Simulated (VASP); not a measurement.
# Counting the atoms in a cell of Ti

Titanium (Ti) in the cubic space group Im3̄m, with a = 3.204 Å. Cell and atoms were relaxed with AM05 in VASP.

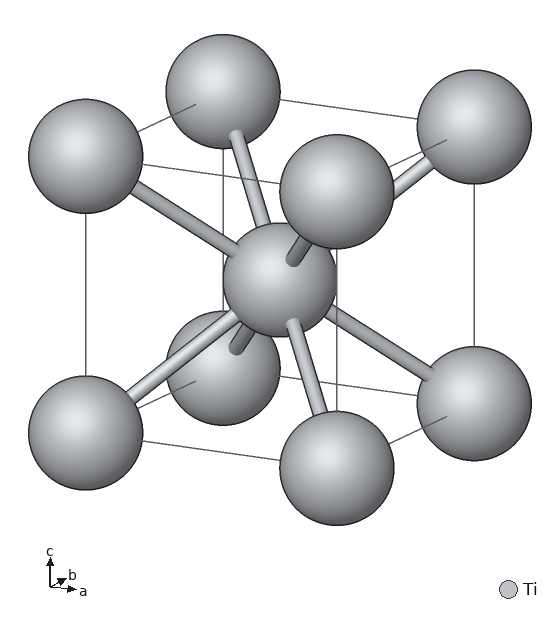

The picture shows more atoms than one cell owns: a corner is shared by eight cells, an edge by four and a face by two. That gives:

| element | place | drawn | share of each | atoms |
| --- | --- | --- | --- | --- |
| Ti | at a corner | 8 | 1/8 | 1 |
| Ti | inside | 1 | 1 | 1 |

So the cell holds 2 Ti.

Its volume is 32.90 Å³ and the atoms in it weigh 95.73 u, so the density is 95.73 × 1.6605 / 32.90 = 4.83 g/cm³.

Cost of the run (VASP, cell relaxation, AM05, Ti, 1 atom, k-mesh 12×12×12, cutoff 450 eV): 5.8 s of wall time on 2 MPI ranks of Intel Xeon 6975P-C (Granite Rapids), shared host.
